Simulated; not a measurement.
# Zr₅Pt₃ seen along its three axes

Zr₅Pt₃ in the hexagonal space group P6₃/mcm, a = 8.266 Å and c = 5.382 Å. The picture shows the structure after relaxing cell and atoms with r²SCAN.

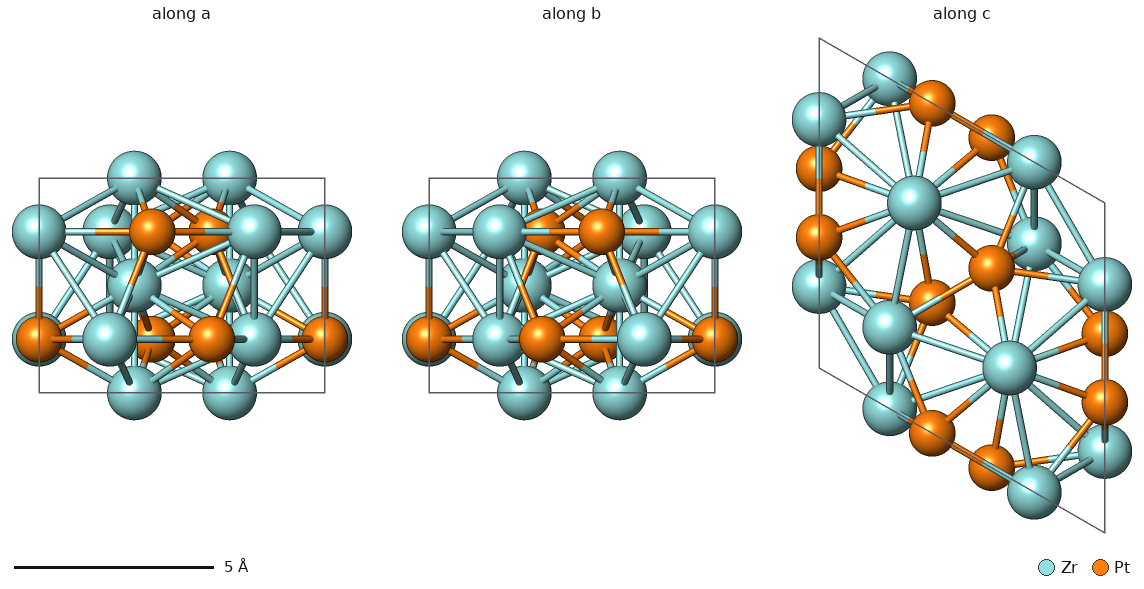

Down c the outline of the cell is a rhombus with angles of 60° and 120°, 8.27 Å on a side. The other two views show the cell's height c = 5.38 Å.

Atoms that lie behind one another merge in such a view: the 26 balls drawn show at 18 places down a, 18 places down b and 22 places down c.

Cost of the run (cell relaxation, r2SCAN, Zr5Pt3, 16 atoms, k-mesh 6×6×7, cutoff 500 eV): 8.3 min of wall time on 4 threads of Arm Neoverse V1, shared host.
